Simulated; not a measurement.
# LuN (Fm-3m): Grüneisen parameters

Aim: how the phonons of LuN (Fm-3m) shift with volume, and the thermal expansion that follows.

Program: an electronic-structure code. Level of theory: DFT PBEsol, scalar-relativistic, plane waves, PAW; PAW set soft_1. Results are calculated unless marked as measured.

## (1) The structure

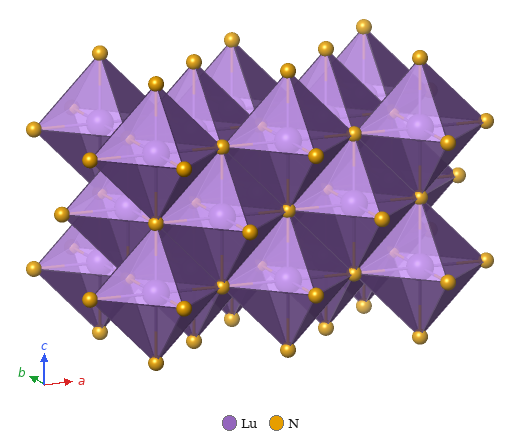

Start, viewed slightly off an axis; lutetium purple, nitrogen orange. 2×1×1 cells are drawn. This picture shows the conventional cell, with its axes. Some periodic images of atoms are drawn too.

## (2) Phonons on a q mesh

The cell comes from relaxations at this level that are not shown. Stability and thermal properties need the whole zone. Linear response on a 4×4×4 q mesh gives force constants as far as a supercell of that size would.

input.yaml reads:

```yaml
crystal:
  lattice:
    - [0.0, 2.3508731303, 2.3508731303]
    - [2.3508731303, 0.0, 2.3508731303]
    - [2.3508731303, 2.3508731303, 0.0]
  atoms:
    - { symbol: Lu, position: [0.0, 0.0, 0.0] }
    - { symbol: "N", position: [0.5, 0.5, 0.5] }
kpoints:
  mp_grid: { grid: [16, 16, 16] }
hamiltonian:
  xc: pbesol
  pseudopotentials: { kind: paw, paw: { folder: soft_1 }, xc_functional: pbe }
scf:
  occupations: { method: methfessel_paxton, width: 0.2 }
output:
  eigenvalues: true
phonons:
  method: dfpt
  qmesh: [4, 4, 4]
  temperatures: { t_max: 1000, t_step: 50 }
  qpath:
    path:
      - [[0.0, 0.0, 0.0], [0.5, 0.0, 0.5], [0.625, 0.25, 0.625]]
      - [[0.375, 0.375, 0.75], [0.0, 0.0, 0.0], [0.5, 0.5, 0.5], [0.5, 0.25, 0.75], [0.5, 0.0, 0.5]]
    npoints: 10
```

Launch:

```
$ dft run input.yaml --threads 4 --pin off --max-ram 10240MiB --backend cpu --events-out ev --progress --plain --runs-dir out
```

Numbers of over 12 decimals in the logs are rounded to 6 here.

The log of the run:

```text
Engine: dft, aarch64-unknown-linux-gnu
Pseudopotentials: kind: paw
Pseudopotential: Lu, paw, valence charge 25, recommended cutoff 420 eV (normal), soft_1/Lu.paw
Pseudopotential: N, paw, valence charge 5, recommended cutoff 420 eV (normal), soft_1/N.paw
Functional definition: PBEsol
  exchange = pbesol_x
  correlation = pbesol_c
Crystal: 2 atoms, lattice volume = 25.985 Å³
Basis set: ecut = 420 eV, 531 PW (Γ), exchange–correlation on 48×48×48 points (8 copies of the dense FFT grid, shifted against one another)
Bands: 19, of which v1, the nominal top of the filled ones, is band 15 counted from 1 (14 counted from 0)
Symmetry: 48 space group operations
k-points: 145 of 4096
Non-local potential: Lu, projectors of the file, l = 0: 3, l = 1: 2, l = 2: 2, l = 3: 3
Non-local potential: N, projectors of the file, l = 0: 2, l = 1: 2, l = 2: 1
PAW form: soft (Blöchl's): semilocal exchange-correlation on the pseudo side does not see the compensation charge
PAW frozen core: Lu, regenerated for the run's functional, and the local potential with it (the file was generated under x = pbe(κ = 0.804, μ = 0.219515), c = pbe(β = 0.066725))
PAW frozen core: N, regenerated for the run's functional, and the local potential with it (the file was generated under x = pbe(κ = 0.804, μ = 0.219515), c = pbe(β = 0.066725))
PAW one-centre angular grid: Lu, 590 points (default); XC on 64 Gauss nodes
PAW one-centre angular grid: N, 110 points (default); XC on 64 Gauss nodes
Initial density: superposition of atomic densities (chi_scale 0.1, normalization cell, long waves kept (reshape's long-wave potential 0.00 eV rms))
Initial wavefunctions: pseudopotential atomic-orbital guess
Functional: x = pbesol(κ = 0.804, μ = 0.123457), c = pbesol(β = 0.046)
SCF iter   1: F=—  HF=-14994.532428 eV  |F-HF|=—  |Δ(HF+E_count)|=         —  Δρ=5.03e-2  dr2=4.87e-1  ethr=3.10e-3  ⟨swp⟩=5.3  Hψ=15748  notcnv=0
preconditioner: auto → Kerker (q_TF=auto, 2.794 Å⁻¹)  [metal: Δε(μ)=0.114 eV  Ē_g=14.730 eV  σ=0.200 eV  W_gap=0.41  n_scr=14 (ndim 8)  ℏωp=38.5 eV  f_vac=0.000  D(μ)=0.03/eV (n_scr^D=0)]
SCF iter   2: F=—  HF=-14994.474641 eV  |F-HF|=—  |Δ(HF+E_count)|=   5.78e-2  S|Δr|=    0.00e0  Δρ=3.16e-2  dr2=1.63e-1  ethr=1.62e-3  ⟨swp⟩=2.5  Hψ=5783  notcnv=0
SCF iter   3: F=—  HF=-14994.467206 eV  |F-HF|=—  |Δ(HF+E_count)|=   7.44e-3  S|Δr|=    0.00e0  Δρ=1.15e-2  dr2=3.48e-2  ethr=5.43e-4  ⟨swp⟩=2.4  Hψ=4833  notcnv=0
SCF iter   4: F=—  HF=-14994.444483 eV  |F-HF|=—  |Δ(HF+E_count)|=   2.27e-2  S|Δr|=    0.00e0  Δρ=5.51e-3  dr2=6.11e-3  ethr=1.16e-4  ⟨swp⟩=3.2  Hψ=7826  notcnv=0
SCF iter   5: F=—  HF=-14994.443716 eV  |F-HF|=—  |Δ(HF+E_count)|=   7.66e-4  S|Δr|=    0.00e0  Δρ=2.69e-3  dr2=1.18e-3  ethr=2.04e-5  ⟨swp⟩=3.0  Hψ=5659  notcnv=0
SCF iter   6: F=—  HF=-14994.444234 eV  |F-HF|=—  |Δ(HF+E_count)|=   5.18e-4  S|Δr|=    0.00e0  Δρ=7.10e-4  dr2=9.63e-5  ethr=3.93e-6  ⟨swp⟩=2.4  Hψ=5036  notcnv=0
SCF iter   7: F=—  HF=-14994.444244 eV  |F-HF|=—  |Δ(HF+E_count)|=   9.82e-6  S|Δr|=    0.00e0  Δρ=1.71e-4  dr2=5.77e-6  ethr=3.21e-7  ⟨swp⟩=2.2  Hψ=4683  notcnv=0
SCF iter   8: F=—  HF=-14994.444246 eV  |F-HF|=—  |Δ(HF+E_count)|=   2.51e-6  S|Δr|=    0.00e0  Δρ=6.58e-5  dr2=7.91e-7  ethr=1.92e-8  ⟨swp⟩=2.6  Hψ=5407  notcnv=0
SCF iter   9: F=—  HF=-14994.444245 eV  |F-HF|=—  |Δ(HF+E_count)|=   9.88e-7  S|Δr|=    0.00e0  Δρ=1.22e-5  dr2=2.54e-8  ethr=2.64e-9  ⟨swp⟩=3.0  Hψ=6097  notcnv=0
SCF iter  10: F=—  HF=-14994.444245 eV  |F-HF|=—  |Δ(HF+E_count)|=   8.69e-9  S|Δr|=    0.00e0  Δρ=4.23e-6  dr2=4.00e-9  ethr=8.48e-11  ⟨swp⟩=2.7  Hψ=5382  notcnv=0
SCF iter  11: F=—  HF=-14994.444245 eV  |F-HF|=—  |Δ(HF+E_count)|=  8.15e-10  S|Δr|=    0.00e0  Δρ=4.96e-7  dr2=4.82e-11  ethr=1.33e-11  ⟨swp⟩=2.4  Hψ=4990  notcnv=0
SCF iter  12: F=-14994.444245 eV  HF=-14994.444245 eV  |F-HF|=0.00e0  |Δ(HF+E_count)|=  7.28e-12  S|Δr|=    0.00e0  Δρ=1.14e-7  dr2=3.22e-12  ethr=1.00e-12  ⟨swp⟩=9.9  Hψ=21307  notcnv=0
SCF 1 converged in 12 iterations: F = -14994.444245 eV  dr2 = 3.22e-12
  greatest PAW one-centre occupation: 0.998 electrons in one spin orbital (limit 2), on the Lu atom at site 0 (counted from 0), in its partial waves of l = 0
Initial density: read from a saved state, or passed on in memory by an earlier SCF of this step, an earlier step, the calling program or the single point that the run made first
iter 1 solved again at ethr=1.86e-8 eV; its pass at ethr=3.10e-3 eV (dr2=5.57e-6 eV) is discarded
SCF iter   1: F=—  HF=-14994.444245 eV  |F-HF|=—  |Δ(HF+E_count)|=         —  Δρ=2.12e-7  dr2=1.25e-11  ethr=1.86e-8  ⟨swp⟩=6.1  Hψ=30650  notcnv=0
eigensolver tolerance schedule: the retry pair's looser diagonalisation over-reported the residual by 445441.06 of it (diagonalisation noise at an unbounded share of the residual, at the tolerance the schedule requests for it); recorded, not acted on — ethr = c·dr2/N_el stays at c = 1.0e-1
preconditioner: auto → Kerker (q_TF=auto, 2.794 Å⁻¹)  [metal: Δε(μ)=0.127 eV  Ē_g=14.469 eV  σ=0.200 eV  W_gap=0.49  n_scr=14 (ndim 8)  ℏωp=38.5 eV  f_vac=0.000  D(μ)=0.06/eV (n_scr^D=0)]
SCF iter   2: F=—  HF=-14994.444245 eV  |F-HF|=—  |Δ(HF+E_count)|=   1.31e-7  S|Δr|=    0.00e0  Δρ=1.58e-7  dr2=6.52e-12  ethr=1.00e-12  ⟨swp⟩=7.1  Hψ=22771  notcnv=0
SCF iter   3: F=-14994.444245 eV  HF=-14994.444245 eV  |F-HF|=3.64e-12  |Δ(HF+E_count)|=    0.00e0  S|Δr|=    0.00e0  Δρ=8.29e-8  dr2=1.77e-12  ethr=1.00e-12  ⟨swp⟩=3.3  Hψ=8867  notcnv=0
SCF 2 converged in 3 iterations: F = -14994.444245 eV  dr2 = 1.77e-12
phonons: the bands overlap, so this run is a metal and interpolates without the dipole-dipole term. If the crystal is really an insulator or semiconductor, its LO-TO splitting is missing
NSCF: frozen V_eff on 145 k-points
WARN: eigensolver did not converge in 10 slots of this pass, the one above among them; of largest residual over every band (k=113): 1 band(s) unlocked (lowest unlocked band 18, counted from 0; max residual 3.72e-3 eV among the unlocked bands, 3.72e-3 eV over every band); of lowest unlocked band (k=49): band 18
NSCF: frozen V_eff on 349 k-points
DFPT response loops at q = (0, 0, 0) (fractional): preconditioner auto → Kerker (q_TF=auto, 2.794 Å⁻¹) (partly filled bands, converged f_vac=0.000); β = 1.00, the filter's whole step (`scf.mixing.beta` (0.50) is not read by the response loops under this deck's `scf.mixing.preconditioner`; to damp them name `kerker` or `kerker_dos`, under which they read `scf.mixing.beta`, and type it under 1.00, their step now; both keys bind the ground state too); Broyden in place of MSR1
NSCF: frozen V_eff on 4352 k-points
DFPT response loops at q = (0, 0, 0.25) (fractional): mixed as the last ones told, above
NSCF: frozen V_eff on 2196 k-points
DFPT response loops at q = (0, 0, -0.5) (fractional): mixed as the last ones told, above
NSCF: frozen V_eff on 2320 k-points
DFPT response loops at q = (0, 0.25, 0.25) (fractional): mixed as the last ones told, above
NSCF: frozen V_eff on 8192 k-points
DFPT response loops at q = (0, 0.25, -0.5) (fractional): mixed as the last ones told, above
NSCF: frozen V_eff on 4352 k-points
DFPT response loops at q = (0, 0.25, -0.25) (fractional): mixed as the last ones told, above
NSCF: frozen V_eff on 1242 k-points
DFPT response loops at q = (0, -0.5, -0.5) (fractional): mixed as the last ones told, above
NSCF: frozen V_eff on 2320 k-points
DFPT response loops at q = (0.25, -0.5, -0.25) (fractional): mixed as the last ones told, above
SCF converged after 12 iterations
Stability not checked: this state was not tested for a lower state beside it, because cold or Methfessel-Paxton smearing, or corrected tetrahedra, fill the levels in a way that the test cannot read (fill_not_monotonic; see scf.lower_state_search)
Free energy (F): -14994.444245 eV
Harris-Foulkes:  -14994.444245 eV  (|F-HF|=0.00e0)
Internal energy: -14994.444596 eV  (E = F + TS)
E sigma→0 (E₀):  -14994.444333 eV
Entropy (-TS):   0.000351 eV (0.176 meV/atom)
Fermi energy:    17.218139 eV
Step filling:    the computed levels leave a gap of 0.0000 eV = 0.0 smearing widths at the electron count; against every level under it full and every level over it empty, smearing changes F+E_penalty+E_count by +0.026 meV and its σ→0 estimate by -0.061 meV
--- Per-component energies (eV) ---
  E_band       = 171.540614
  E_kinetic    = 552.168690
  E_local      = -6164.355640  (includes V_loc(G=0)·N_el)
  E_nonlocal   = 717.592297
  E_hartree    = 2570.667620
  E_xc         = -268.365919
  E_vxc        = -331.274696  (∫ρ·V_xc dr)
  E_paw        = -7422.649165  (= ΣΔE_a)
  E_vpaw       = 256.073911  (= ΣTr[D̂ρ^β])
  E_aug_tail   = 0.000835  (compensation charges beyond the density's cutoff)
  E_ewald      = -4980.723298
  E_core_change = 1.219983  (= ΣΔE_core)
  E_smearing   = 0.000351  (= −TS)
  E_closure    = 0.000000  (closes the sum)
  Σ components = -14994.444245   (vs F -14994.444245, Δ=0.00e0)
--- Band table (eV; the first three rows and the last of 145) ---
  k-point 0: bands = [... 11 lower, 14.1376, 17.3167, 17.3167, 17.3167, 20.3995, 20.3995, 20.3995, 20.8842]
  k-point 1: bands = [... 11 lower, 14.1377, 16.9779, 17.1404, 17.1404, 20.4484, 20.5226, 20.5226, 21.1912]
  k-point 2: bands = [... 11 lower, 14.1383, 16.2345, 16.7072, 16.7072, 20.5289, 20.8608, 20.8608, 21.9459]
  k-point 144: bands = [... 11 lower, 14.1267, 14.8179, 14.9609, 14.9609, 21.4807, 21.4807, 25.6939, 26.2944]
--- Phonons (Γ-DFPT): 2 representative perturbations + reference (Σ response iterations 6) ---
  ASR residual: 6.519e-5 → 0.000e0 eV/Å²; symmetrization residual: 1.680e-6 eV/Å²
  ASR residual per site (eV/Å²): 1.74e-5 6.52e-5
  Γ frequencies (cm⁻¹): 0.00 0.00 0.00 235.29 235.29 235.29
--- Phonons (arbitrary-q DFPT): 8 irreducible q on the 4×4×4 mesh ---
  q = [0.0000, 0.0000, 0.0000] (star 1, of the zone-centre solve; hermiticity 1.27e-6, symmetrization 5.24e-12): 0.00 0.00 0.00 235.29 235.29 235.29
  q = [0.0000, 0.0000, 0.2500] (star 8, 2 solved perturbations on 2176 of 4096 k-point pairs; hermiticity 7.82e-8, symmetrization 9.24e-13): 82.17 82.17 156.95 363.69 363.69 562.08
  q = [0.0000, 0.0000, -0.5000] (star 4, 2 solved perturbations on 1098 of 4096 k-point pairs; hermiticity 7.36e-10, symmetrization 3.68e-10): 106.98 106.98 225.52 429.32 429.32 586.32
  q = [0.0000, 0.2500, 0.2500] (star 6, 4 solved perturbations in 3616 linear systems a pass and spin channel, the states on 1160 of 4096 k-point pairs; hermiticity 1.39e-7, symmetrization 2.39e-13): 96.90 96.90 149.90 320.77 320.77 545.28
  q = [0.0000, 0.2500, -0.5000] (star 24, 4 solved perturbations in 12544 linear systems a pass and spin channel, the states on 4096 of 4096 k-point pairs; hermiticity 4.99e-8, symmetrization 5.03e-10): 119.48 137.88 191.02 393.22 442.99 526.31
  q = [0.0000, 0.2500, -0.2500] (star 12, 4 solved perturbations in 6672 linear systems a pass and spin channel, the states on 2176 of 4096 k-point pairs; hermiticity 1.22e-7, symmetrization 1.26e-12): 105.91 133.50 190.13 408.36 430.91 558.72
  q = [0.0000, -0.5000, -0.5000] (star 3, 4 solved perturbations in 1940 linear systems a pass and spin channel, the states on 621 of 4096 k-point pairs; hermiticity 1.14e-7, symmetrization 6.22e-9): 126.16 126.16 179.65 322.65 322.65 484.58
  q = [0.2500, -0.5000, -0.2500] (star 6, 4 solved perturbations in 3498 linear systems a pass and spin channel, the states on 1160 of 4096 k-point pairs; hermiticity 7.19e-8, symmetrization 1.57e-8): 155.82 159.09 159.09 443.76 443.76 483.87
  sum rule: each row above includes the acoustic sum rule's correction from the zone centre's row sums; it moved no ω² by more than (1.13 cm⁻¹)²
  mesh force constants: q→R imaginary residual 9.27e-19; ASR residual 6.519e-5 → 0.000e0 eV/Å²; symmetrization residual 5.329e-15 eV/Å²
  interpolated dispersion: 62 rows × 6 modes
  density of states and harmonic sums: on the 24×24×24 q-mesh, interpolated from the force constants of a 4×4×4 supercell (no non-analytic term)
  largest difference from the sums on the solved wave vectors: F 1.03e-2 eV, S 1.43e-5 and C_V 4.02e-6 eV/K
  zero-point energy: 0.108180 eV/cell   skipped modes (ω ≤ 0): 3   left out of the sums: 3.62e-5 of the cell's modes: C_V's classical limit lies that fraction below 3 k_B per atom; for a crystal, a wire or a layer, F and S can be off by more, and a phonons.interpolated_qmesh denser along its periods is the remedy for the sampling
```

It took 7.2 min on 4 threads of Arm Neoverse V2, shared host; peak memory 5.1 GiB; 28 min of CPU time.

Numbers from this step:

```yaml
volume_per_atom: 12.99 Å³
gap_on_the_k_mesh: 0 eV
sum_rule_residual_before_enforcement: 6.52e-5 eV/Å²
lowest_frequency_on_the_path: 0 cm⁻¹
point_group: m-3m
highest_frequency_on_the_path_or_at_a_solved_wavevector: 600.8 cm⁻¹
mean_frequency: 290.9 cm⁻¹
debye_temperature_second_moment: 620 K
logarithmic_mean_frequency: 241 cm⁻¹
highest_optical_mode_at_the_zone_centre_no_lo_to_term: 235.3 cm⁻¹
lowest_optical_zone_centre_mode: 235.3 cm⁻¹
lowest_mode_on_the_q_mesh_acoustic_modes_at_gamma_apart: 82.17 cm⁻¹
zero_point_energy_per_atom: 54.09 meV
heat_capacity_at_300_k: 20.65 J/(mol atoms K)
vibrational_entropy_at_300_k: 23.72 J/(mol atoms K)
```

Frequencies (cm⁻¹) solved at each irreducible wavevector; negative means imaginary. Frequencies by wavevector, by row:

```tsv
q in reciprocal lattice units	star	mode 1	mode 2	mode 3	mode 4	mode 5	mode 6
0 0 0	1	0	0	0	235.3	235.3	235.3
0 0 0.25	8	82.2	82.2	156.9	363.7	363.7	562.1
0 0 -0.5	4	107	107	225.5	429.3	429.3	586.3
0 0.25 0.25	6	96.9	96.9	149.9	320.8	320.8	545.3
0 0.25 -0.5	24	119.5	137.9	191	393.2	443	526.3
0 0.25 -0.25	12	105.9	133.5	190.1	408.4	430.9	558.7
0 -0.5 -0.5	3	126.2	126.2	179.7	322.6	322.6	484.6
0.25 -0.5 -0.25	6	155.8	159.1	159.1	443.8	443.8	483.9
```

Symmetry leaves 8 wavevectors to solve. The lowest mode among them, the acoustic zeros apart, lies at q = (0, 0, 0.25) and is real, 82.2 cm⁻¹.

## (3) Relaxing at another volume, volume ratio 0.97

The volume is scaled by 0.97 and held; symmetry leaves nothing to relax, so this is a single point. The modes can then be followed against volume.

input.yaml, the sections that differ from step 2:

```yaml
crystal:
  lattice:
    - [0.0, 2.3271253134, 2.3271253134]
    - [2.3271253134, 0.0, 2.3271253134]
    - [2.3271253134, 2.3271253134, 0.0]
  atoms:
    - { symbol: Lu, position: [0.0, 0.0, 0.0] }
    - { symbol: "N", position: [0.5, 0.5, 0.5] }
output:
  forces: true
  stress: true
  eigenvalues: true
# kpoints, hamiltonian, scf: as in step 2
# phonons: removed
```

The log of the run:

```text
[...]
Crystal: 2 atoms, lattice volume = 25.205 Å³
Basis set: ecut = 420 eV, 531 PW (Γ), exchange–correlation on 48×48×48 points (8 copies of the dense FFT grid, shifted against one another)
Bands: 19, of which v1, the nominal top of the filled ones, is band 15 counted from 1 (14 counted from 0)
Symmetry: 48 space group operations
[...]
k-points: 145 of 4096
[...]
--- Band table (eV; the first three rows and the last of 145) ---
  k-point 0: bands = [... 11 lower, 14.8273, 17.9510, 17.9510, 17.9510, 21.0120, 21.0120, 21.0120, 21.7668]
  k-point 1: bands = [... 11 lower, 14.8275, 17.6131, 17.7662, 17.7662, 21.0718, 21.1400, 21.1400, 22.0645]
  k-point 2: bands = [... 11 lower, 14.8281, 16.8692, 17.3150, 17.3150, 21.1726, 21.4910, 21.4910, 22.8093]
  k-point 144: bands = [... 11 lower, 14.8142, 15.4408, 15.5612, 15.5612, 22.1448, 22.1448, 26.5906, 27.1406]
[key lines of the parts left out:]
SCF converged after 9 iterations
Free energy (F): -14994.430102 eV
Fermi energy:    17.826587 eV
P = ⅓ Tr σ = 5.9592 GPa (59.592 kbar)
```

It took 1.7 s on 4 threads; peak memory 0.37 GiB.

This step gave:

```yaml
pressure: 5.959 GPa
volume_per_atom: 12.60 Å³
```

The run ends at a pressure of 5.96 GPa.

## (4) Phonons at the other volume, volume ratio 0.97

The phonons are repeated at this volume on the same k and q meshes.

Changes to input.yaml since step 3:

```diff
@@ -16,4 +16,11 @@
 output:
-  forces: true
-  stress: true
   eigenvalues: true
+phonons:
+  method: dfpt
+  qmesh: [4, 4, 4]
+  temperatures: { t_max: 1000, t_step: 50 }
+  qpath:
+    path:
+      - [[0.0, 0.0, 0.0], [0.5, 0.0, 0.5], [0.625, 0.25, 0.625]]
+      - [[0.375, 0.375, 0.75], [0.0, 0.0, 0.0], [0.5, 0.5, 0.5], [0.5, 0.25, 0.75], [0.5, 0.0, 0.5]]
+    npoints: 10
```

The log of the run:

```text
[...]
Crystal: 2 atoms, lattice volume = 25.205 Å³
Basis set: ecut = 420 eV, 531 PW (Γ), exchange–correlation on 48×48×48 points (8 copies of the dense FFT grid, shifted against one another)
Bands: 19, of which v1, the nominal top of the filled ones, is band 15 counted from 1 (14 counted from 0)
Symmetry: 48 space group operations
k-points: 145 of 4096
[...]
SCF iter   1: F=—  HF=-14994.523310 eV  |F-HF|=—  |Δ(HF+E_count)|=         —  Δρ=5.14e-2  dr2=5.05e-1  ethr=3.10e-3  ⟨swp⟩=5.6  Hψ=16056  notcnv=0
[...]
SCF iter  12: F=-14994.430102 eV  HF=-14994.430102 eV  |F-HF|=1.82e-12  |Δ(HF+E_count)|=  7.28e-12  S|Δr|=    0.00e0  Δρ=9.24e-8  dr2=1.46e-12  ethr=1.00e-12  ⟨swp⟩=10.2  Hψ=21717  notcnv=0
SCF 1 converged in 12 iterations: F = -14994.430102 eV  dr2 = 1.46e-12
[...]
SCF iter   3: F=-14994.430102 eV  HF=-14994.430102 eV  |F-HF|=1.82e-12  |Δ(HF+E_count)|=  5.46e-12  S|Δr|=    0.00e0  Δρ=1.26e-7  dr2=2.99e-12  ethr=1.00e-12  ⟨swp⟩=7.6  Hψ=13458  notcnv=0
SCF 2 converged in 3 iterations: F = -14994.430102 eV  dr2 = 2.99e-12
[...]
NSCF: frozen V_eff on 145 k-points
[...]
SCF converged after 12 iterations
[...]
Free energy (F): -14994.430102 eV
[...]
Internal energy: -14994.430386 eV  (E = F + TS)
E sigma→0 (E₀):  -14994.430173 eV
Entropy (-TS):   0.000284 eV (0.142 meV/atom)
Fermi energy:    17.826641 eV
[...]
--- Band table (eV; the first three rows and the last of 145) ---
  k-point 0: bands = [... 11 lower, 14.8277, 17.9510, 17.9510, 17.9510, 21.0121, 21.0121, 21.0121, 21.7668]
  k-point 1: bands = [... 11 lower, 14.8279, 17.6132, 17.7663, 17.7663, 21.0719, 21.1401, 21.1401, 22.0645]
  k-point 2: bands = [... 11 lower, 14.8284, 16.8693, 17.3151, 17.3151, 21.1727, 21.4911, 21.4911, 22.8093]
  k-point 144: bands = [... 11 lower, 14.8146, 15.4410, 15.5612, 15.5612, 22.1449, 22.1449, 26.5908, 27.1407]
[...]
ASR residual: 5.844e-5 → 0.000e0 eV/Å²; symmetrization residual: 9.964e-7 eV/Å²
  ASR residual per site (eV/Å²): 5.84e-5 1.53e-5
  Γ frequencies (cm⁻¹): 0.00 0.00 0.00 262.52 262.52 262.52
--- Phonons (arbitrary-q DFPT): 8 irreducible q on the 4×4×4 mesh ---
[...]
interpolated dispersion: 62 rows × 6 modes
[...]
```

It took 7.2 min on 4 threads; peak memory 5 GiB; 28 min of CPU time.

Numbers from this step:

- sum-rule residual before enforcement: 5.84e-5 eV/Å²
- highest frequency on the path or at a solved wavevector: 618.3 cm⁻¹
- mean frequency: 304.9 cm⁻¹
- Debye temperature (second moment): 648 K
- logarithmic mean frequency: 253.4 cm⁻¹
- highest optical mode at the zone centre (no LO-TO term): 262.5 cm⁻¹
- lowest optical zone-centre mode: 262.5 cm⁻¹
- lowest mode on the q mesh (acoustic modes at Γ apart): 88 cm⁻¹
- zero-point energy per atom: 56.7 meV
- heat capacity at 300 K: 20.32 J/(mol atoms K)
- vibrational entropy at 300 K: 22.67 J/(mol atoms K)
- edges of the widest gap between branches, on path and mesh: 232.6, 262.5 cm⁻¹

Frequencies (cm⁻¹) solved at each irreducible wavevector; negative means imaginary. Frequencies by wavevector, by row:

```tsv
q in reciprocal lattice units	star	mode 1	mode 2	mode 3	mode 4	mode 5	mode 6
0 0 0	1	0	0	0	262.5	262.5	262.5
0 0 0.25	8	88	88	161.7	387.5	387.5	578.2
0 0 -0.5	4	114.8	114.8	232.6	452.8	452.8	605.9
0 0.25 0.25	6	100.1	100.1	159.3	344.2	344.2	562.4
0 0.25 -0.5	24	126.9	145.9	199.2	415.2	464.1	545.1
0 0.25 -0.25	12	114.6	139.1	197.9	429.5	454.1	577.9
0 -0.5 -0.5	3	134.5	134.5	190.2	341.7	341.7	502.4
0.25 -0.5 -0.25	6	163.3	167.5	167.5	462.8	462.8	505.8
```

The highest optical mode at the zone centre (no LO-TO term) is 262.5 cm⁻¹, +27.2 cm⁻¹ against the base run.

(Continued in part 2 of 2.)

[Logs are printed without paths, hosts, clocks, repeated set-up lines and the standing remarks that a program may print on its own settings, such as how far it seeks lower states.]

[Hosts, paths, dates, database ids (printed as entryN), source tags and the programs' standing remarks are cut or masked in the printed files.]
